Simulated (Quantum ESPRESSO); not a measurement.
# E(M) of CaMn2P2

How stiff is the total moment of CaMn2P2, and does E(M) have further minima?

Program: Quantum ESPRESSO 7.5. Level of theory: PBEsol; plane waves with GBRV 1.5 PBEsol potentials, no spin-orbit coupling. Results are calculated unless marked as measured.

## (1) The structure

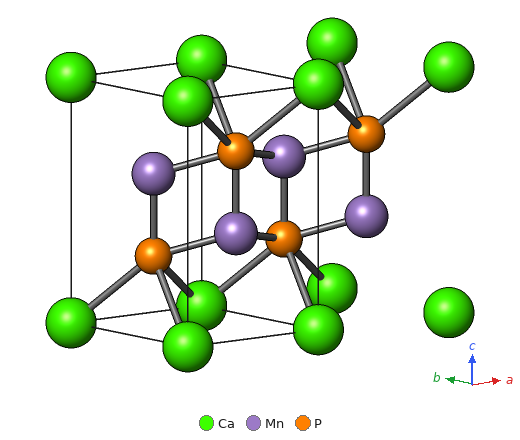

Start, viewed from a free direction; calcium green, manganese light purple, phosphorus orange. 2×1×1 cells are drawn. Bonds to atoms that aren't drawn are left out. Some periodic images of atoms are drawn too.

The cell comes from Materials Project 2023-11-01, a database of computed structures, and need not be the stable phase.

## (2) No moment imposed

pw.in reads:

```
&CONTROL
  calculation = 'scf'
  prefix = 'pwscf'
  outdir = './tmp'
  pseudo_dir = './pseudo'
  disk_io = 'nowf'
/
&SYSTEM
  ibrav = 0
  celldm(1) = 8
  nat = 5
  ntyp = 3
  ecutwfc = 40
  ecutrho = 280
  nbnd = 38
  occupations = 'smearing'
  smearing = 'fd'
  degauss = 0.00734986
  nspin = 2
  starting_magnetization(1) = 0
  starting_magnetization(2) = 0.2333
  starting_magnetization(3) = 0
/
&ELECTRONS
  conv_thr = 1d-08
  electron_maxstep = 150
  mixing_beta = 0.3
/
ATOMIC_SPECIES
Ca     40.0780 ca_pbesol_v1.uspp.F.UPF
Mn     54.9380 mn_pbesol_v1.5.uspp.F.UPF
P      30.9738 p_pbesol_v1.5.uspp.F.UPF
CELL_PARAMETERS alat
   0.8963336499612    0.0000000000000    0.0000000000000
  -0.4481668249806    0.7762477111383    0.0000000000000
   0.0000000000000    0.0000000000000    1.6019548509155
ATOMIC_POSITIONS crystal
Ca      0.0000000000    0.0000000000    0.0000000000
Mn      0.3333333300    0.6666666700    0.6166500000
Mn      0.6666666700    0.3333333300    0.3833500000
P       0.6666666700    0.3333333300    0.7180050000
P       0.3333333300    0.6666666700    0.2819950000
K_POINTS automatic
8 8 4 0 0 0
```

On the command line:

```
> OMP_NUM_THREADS=1 mpirun -n 2 pw.x -nk 2 -in pw.in > pw.out
```

What it wrote:

```text
Program PWSCF v.7.5 starts

     Message from routine setup:
     using ibrav=0 with symmetry is DISCOURAGED, use correct ibrav instead

     K-points division:     npool     =       2
     Subspace diagonalization in iterative solution of the eigenvalue problem:

     G-vector sticks info
     --------------------
     sticks:   dense  smooth     PW     G-vecs:    dense   smooth      PW
     Sum        1003     571    163                44991    19485    3191

     Using Slab Decomposition

     bravais-lattice index     =            0
     lattice parameter (alat)  =       8.0000  a.u.
     unit-cell volume          =     570.6769 (a.u.)^3
     number of atoms/cell      =            5
     number of atomic types    =            3
     number of electrons       =        50.00
     number of Kohn-Sham states=           38
     kinetic-energy cutoff     =      40.0000  Ry
     charge density cutoff     =     280.0000  Ry
     scf convergence threshold =      1.0E-08
     mixing beta               =       0.3000
     number of iterations used =            8  plain     mixing
     Exchange-correlation= SLA  PW   PSX  PSC
                           (   1   4  10   8   0   0   0)

     celldm(1)=   8.000000  celldm(2)=   0.000000  celldm(3)=   0.000000
     celldm(4)=   0.000000  celldm(5)=   0.000000  celldm(6)=   0.000000

     crystal axes: (cart. coord. in units of alat)
               a(1) = (   0.896334   0.000000   0.000000 )
               a(2) = (  -0.448167   0.776248   0.000000 )
               a(3) = (   0.000000   0.000000   1.601955 )

     reciprocal axes: (cart. coord. in units 2 pi/alat)
               b(1) = (  1.115656  0.644124 -0.000000 )
               b(2) = (  0.000000  1.288249  0.000000 )
               b(3) = (  0.000000 -0.000000  0.624237 )

     PseudoPot. # 1 for Ca read from file:
     ca_pbesol_v1.uspp.F.UPF
     Pseudo is Ultrasoft + core correction, Zval = 10.0
     Generated by new atomic code, or converted to UPF format
     Using radial grid of  845 points,  6 beta functions with:
                l(1) =   0
                l(2) =   0
                l(3) =   1
                l(4) =   1
                l(5) =   2
                l(6) =   2
     Q(r) pseudized with  8 coefficients,  rinner =    1.500   1.500   1.500
                                                       1.500   1.500

     PseudoPot. # 2 for Mn read from file:
     mn_pbesol_v1.5.uspp.F.UPF
     Pseudo is Ultrasoft + core correction, Zval = 15.0
     Generated by new atomic code, or converted to UPF format
     Using radial grid of  859 points,  6 beta functions with:
                l(1) =   0
                l(2) =   0
                l(3) =   1
                l(4) =   1
                l(5) =   2
                l(6) =   2
     Q(r) pseudized with  8 coefficients,  rinner =    0.950   0.950   0.950
                                                       0.950   0.950

     PseudoPot. # 3 for P  read from file:
     p_pbesol_v1.5.uspp.F.UPF
     Pseudo is Ultrasoft + core correction, Zval =  5.0
     Generated by new atomic code, or converted to UPF format
     Using radial grid of  903 points,  6 beta functions with:
                l(1) =   0
                l(2) =   0
                l(3) =   1
                l(4) =   1
                l(5) =   2
                l(6) =   2
     Q(r) pseudized with  8 coefficients,  rinner =    1.300   1.300   1.300
                                                       1.300   1.300

     atomic species   valence    mass     pseudopotential
     Ca               10.00    40.07800     Ca( 1.00)
     Mn               15.00    54.93800     Mn( 1.00)
     P                 5.00    30.97380     P ( 1.00)

     Starting magnetic structure
     atomic species   magnetization
     Ca              0.000
     Mn              0.233
     P               0.000

     12 Sym. Ops., with inversion, found

   Cartesian axes

     site n.     atom                  positions (alat units)
         1        Ca     tau(   1) = (   0.0000000   0.0000000   0.0000000  )
         2        Mn     tau(   2) = (  -0.0000000   0.5174985   0.9878455  )
         3        Mn     tau(   3) = (   0.4481668   0.2587492   0.6141094  )
         4        P      tau(   4) = (   0.4481668   0.2587492   1.1502116  )
         5        P      tau(   5) = (  -0.0000000   0.5174985   0.4517433  )

     number of k points=    35  Fermi-Dirac smearing, width (Ry)=  0.0073
                       cart. coord. in units 2pi/alat
        k(    1) = (   0.0000000   0.0000000   0.0000000), wk =   0.0039062
        k(    2) = (   0.0000000   0.0000000   0.1560593), wk =   0.0078125
        k(    3) = (   0.0000000   0.0000000  -0.3121187), wk =   0.0039062
        k(    4) = (   0.0000000   0.1610311   0.0000000), wk =   0.0234375
        k(    5) = (   0.0000000   0.1610311   0.1560593), wk =   0.0234375
        [... 30 further k-points ...]

     Dense  grid:    44991 G-vectors     FFT dimensions: (  40,  40,  72)

     Smooth grid:    19485 G-vectors     FFT dimensions: (  30,  30,  54)

     Check: negative core charge=   -0.000031
     Generating pointlists ...
     new r_m :   0.2834 (alat units)  2.2669 (a.u.) for type    1
     new r_m :   0.2211 (alat units)  1.7691 (a.u.) for type    2
     new r_m :   0.2211 (alat units)  1.7691 (a.u.) for type    3

     Initial potential from superposition of free atoms

     starting charge      48.9944, renormalised to      50.0000
     Starting wfcs are   44 randomized atomic wfcs

     Self-consistent Calculation

     iteration #  1     ecut=    40.00 Ry     beta= 0.30
     Davidson diagonalization with overlap
     ethr =  1.00E-02,  avg # of iterations =  3.7

     total energy              =    -527.76981147 Ry
     estimated scf accuracy    <       1.79568823 Ry

     total magnetization       =     4.35 Bohr mag/cell
     absolute magnetization    =     4.79 Bohr mag/cell

     iteration #  2     ecut=    40.00 Ry     beta= 0.30
     Davidson diagonalization with overlap
     ethr =  3.59E-03,  avg # of iterations =  2.5

     total energy              =    -527.93378302 Ry
     estimated scf accuracy    <       1.82821490 Ry

     total magnetization       =     4.38 Bohr mag/cell
     absolute magnetization    =     4.98 Bohr mag/cell

     iteration #  3     ecut=    40.00 Ry     beta= 0.30
     Davidson diagonalization with overlap
     ethr =  3.59E-03,  avg # of iterations =  1.1

     total energy              =    -528.18593000 Ry
     estimated scf accuracy    <       0.24470583 Ry

     total magnetization       =     4.58 Bohr mag/cell
     absolute magnetization    =     5.13 Bohr mag/cell

     [... further iterations left out ...]

     iteration # 11     ecut=    40.00 Ry     beta= 0.30
     Davidson diagonalization with overlap
     ethr =  5.23E-09,  avg # of iterations =  2.8

     total energy              =    -528.22295597 Ry
     estimated scf accuracy    <       0.00000134 Ry

     total magnetization       =     3.80 Bohr mag/cell
     absolute magnetization    =     4.30 Bohr mag/cell

     iteration # 12     ecut=    40.00 Ry     beta= 0.30
     Davidson diagonalization with overlap
     ethr =  2.67E-09,  avg # of iterations =  2.0

     total energy              =    -528.22295639 Ry
     estimated scf accuracy    <       0.00000011 Ry

     total magnetization       =     3.80 Bohr mag/cell
     absolute magnetization    =     4.30 Bohr mag/cell

     iteration # 13     ecut=    40.00 Ry     beta= 0.30
     Davidson diagonalization with overlap
     ethr =  2.11E-10,  avg # of iterations =  2.7

     total energy              =    -528.22295646 Ry
     estimated scf accuracy    <       0.00000004 Ry

     total magnetization       =     3.80 Bohr mag/cell
     absolute magnetization    =     4.30 Bohr mag/cell

     iteration # 14     ecut=    40.00 Ry     beta= 0.30
     Davidson diagonalization with overlap
     ethr =  7.23E-11,  avg # of iterations =  2.9

     Magnetic moment per site  (integrated on atomic sphere of radius R)
     atom   1 (R=0.283)  charge=  8.3566  magn= -0.0039
     atom   2 (R=0.221)  charge= 12.8521  magn=  1.8286
     atom   3 (R=0.221)  charge= 12.8521  magn=  1.8286
     atom   4 (R=0.221)  charge=  2.6789  magn= -0.0751
     atom   5 (R=0.221)  charge=  2.6789  magn= -0.0751

     End of self-consistent calculation

     [... lines left out ...]
     the Fermi energy is    10.8977 ev

!    total energy              =    -528.22295650 Ry
     estimated scf accuracy    <          3.2E-09 Ry
     smearing contrib. (-TS)   =      -0.00826400 Ry
     internal energy E=F+TS    =    -528.21469249 Ry

     The total energy is F=E-TS. E is the sum of the following terms:
     one-electron contribution =    -340.19269728 Ry
     hartree contribution      =     188.49789932 Ry
     xc contribution           =     -76.34878690 Ry
     ewald contribution        =    -300.17110763 Ry

     total magnetization       =     3.80 Bohr mag/cell
     absolute magnetization    =     4.30 Bohr mag/cell

     convergence has been achieved in  14 iterations

=------------------------------------------------------------------------------=
   JOB DONE.
=------------------------------------------------------------------------------=
```

Run time: 73 s. Hardware: 2 MPI ranks of Intel Xeon 6975P-C (Granite Rapids), shared host; peak memory 0.41 GiB; 2.4 min of CPU time.

Spin moment in the atom's sphere by atom:

```
atom  spin moment in the atom's sphere (μB)
 Ca1                                   0.00
 Mn2                                   1.83
 Mn3                                   1.83
  P4                                  -0.08
  P5                                  -0.08
```

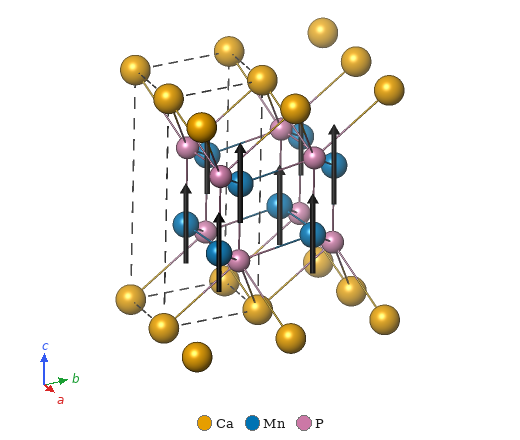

Spin moment in the atom's sphere as arrows, the longest 1.83 μB. Up and down stand for the sign. Arrows give size and sign along the axis of quantisation, drawn up and down the page. Bonds to atoms that aren't drawn are left out. 2×2×1 cells are drawn. Some periodic images of atoms are drawn too.

Numbers from this step:

- smearing term TS: 0.1124 eV
- magnetization: 3.798 μB
- absolute magnetization: 4.298 μB
- final state: ferromagnetic

## (3) Moment fixed at 0 μB

The two spin channels are filled to separate Fermi energies, so that the total moment meets the target. Half of the up one less the down one is the slope dE/dM.

pw.in, as its differences from that of step 2:

```diff
@@ -14,3 +14,3 @@
   ecutrho = 280
-  nbnd = 38
+  nbnd = 37
   occupations = 'smearing'
@@ -20,4 +20,5 @@
   starting_magnetization(1) = 0
-  starting_magnetization(2) = 0.2333
+  starting_magnetization(2) = 0.0117
   starting_magnetization(3) = 0
+  tot_magnetization = 0
 /
```

What it wrote:

```text
     [... lines left out ...]
Program PWSCF v.7.5 starts
     [... lines left out ...]
     number of atoms/cell      =            5
     [... lines left out ...]
     number of electrons       =        50.00 (up:  25.00, down:  25.00)
     number of Kohn-Sham states=           37
     kinetic-energy cutoff     =      40.0000  Ry
     charge density cutoff     =     280.0000  Ry
     scf convergence threshold =      1.0E-08
     [... lines left out ...]
     12 Sym. Ops., with inversion, found
     [... lines left out ...]
     number of k points=    35  Fermi-Dirac smearing, width (Ry)=  0.0073
     [... lines left out ...]
     iteration # 15     ecut=    40.00 Ry     beta= 0.30
     [... lines left out ...]
     Magnetic moment per site  (integrated on atomic sphere of radius R)
     atom   1 (R=0.283)  charge=  8.3501  magn= -0.0000
     atom   2 (R=0.221)  charge= 12.8575  magn=  0.0000
     atom   3 (R=0.221)  charge= 12.8575  magn=  0.0000
     atom   4 (R=0.221)  charge=  2.6696  magn= -0.0000
     atom   5 (R=0.221)  charge=  2.6696  magn= -0.0000
     [... lines left out ...]
     the spin up/dw Fermi energies are    10.7953   10.7953 ev
!    total energy              =    -528.19917746 Ry
     estimated scf accuracy    <          5.1E-09 Ry
     smearing contrib. (-TS)   =      -0.01638803 Ry
     [... lines left out ...]
     total magnetization       =    -0.00 Bohr mag/cell
     absolute magnetization    =     0.00 Bohr mag/cell
     convergence has been achieved in  15 iterations
```

Elapsed: 75 s, on 2 MPI ranks; peak memory 0.41 GiB.

Read from the output:

| Property | Result |
| --- | --- |
| magnetization | 0 μB |
| absolute magnetization | 0 μB |
| half the difference of the two Fermi energies | 0 meV |
| largest moment | 0 μB |

## (4) Moment fixed at 0.513 μB

pw.in, as its differences from that of step 3:

```diff
@@ -20,5 +20,5 @@
   starting_magnetization(1) = 0
-  starting_magnetization(2) = 0.0117
+  starting_magnetization(2) = 0.0171
   starting_magnetization(3) = 0
-  tot_magnetization = 0
+  tot_magnetization = 0.513
 /
```

What it wrote:

```text
     [... lines left out ...]
Program PWSCF v.7.5 starts
     [... lines left out ...]
     number of atoms/cell      =            5
     [... lines left out ...]
     number of electrons       =        50.00 (up:  25.26, down:  24.74)
     number of Kohn-Sham states=           37
     kinetic-energy cutoff     =      40.0000  Ry
     charge density cutoff     =     280.0000  Ry
     scf convergence threshold =      1.0E-08
     [... lines left out ...]
     12 Sym. Ops., with inversion, found
     [... lines left out ...]
     number of k points=    35  Fermi-Dirac smearing, width (Ry)=  0.0073
     [... lines left out ...]
     iteration # 15     ecut=    40.00 Ry     beta= 0.30
     [... lines left out ...]
     Magnetic moment per site  (integrated on atomic sphere of radius R)
     atom   1 (R=0.283)  charge=  8.3503  magn= -0.0099
     atom   2 (R=0.221)  charge= 12.8575  magn=  0.2753
     atom   3 (R=0.221)  charge= 12.8575  magn=  0.2753
     atom   4 (R=0.221)  charge=  2.6696  magn= -0.0164
     atom   5 (R=0.221)  charge=  2.6696  magn= -0.0164
     [... lines left out ...]
     the spin up/dw Fermi energies are    10.7534   10.8486 ev
!    total energy              =    -528.20008858 Ry
     estimated scf accuracy    <          6.0E-09 Ry
     smearing contrib. (-TS)   =      -0.01601792 Ry
     [... lines left out ...]
     total magnetization       =     0.51 Bohr mag/cell
     absolute magnetization    =     0.68 Bohr mag/cell
     convergence has been achieved in  15 iterations
```

Run time: 78 s. Hardware: 2 MPI ranks; peak memory 0.4 GiB.

Spin moment in the atom's sphere by atom:

```
atom  spin moment in the atom's sphere (μB)
 Ca1                                 -0.010
 Mn2                                  0.275
 Mn3                                  0.275
  P4                                 -0.016
  P5                                 -0.016
```

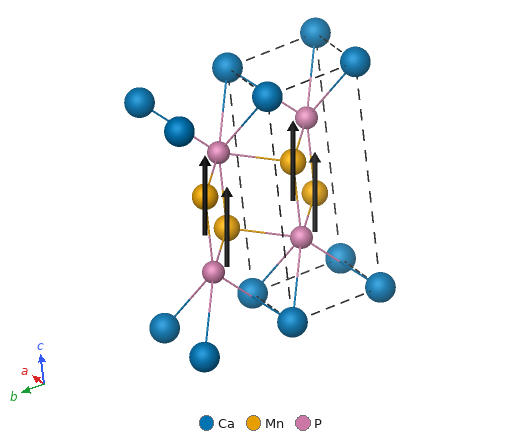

Spin moment in the atom's sphere as arrows, the longest 0.275 μB. Up and down stand for the sign. Arrows give size and sign along the axis of quantisation, drawn up and down the page. Bonds to atoms that aren't drawn are left out. 1×2×1 cells are drawn. Some periodic images of atoms are drawn too.

This step gave:

* magnetization: 0.513 μB
* absolute magnetization: 0.683 μB
* half the difference of the two Fermi energies: -47.6 meV

[end of part 1 of 2]

[Logs and program files are shortened in this print: banners, set-up blocks, solver, clock and traceback lines can be left out without a mark of their own.]

[Logs are printed without paths, hosts, clocks, repeated set-up lines and the standing remarks that a program may print on its own settings, such as how far it seeks lower states.]

[Hosts, paths, dates, database ids (printed as entryN), source tags and the programs' standing remarks are cut or masked in the printed files.]

[Where a cell is said to come from a database of computed structures, the database is the Materials Project.]
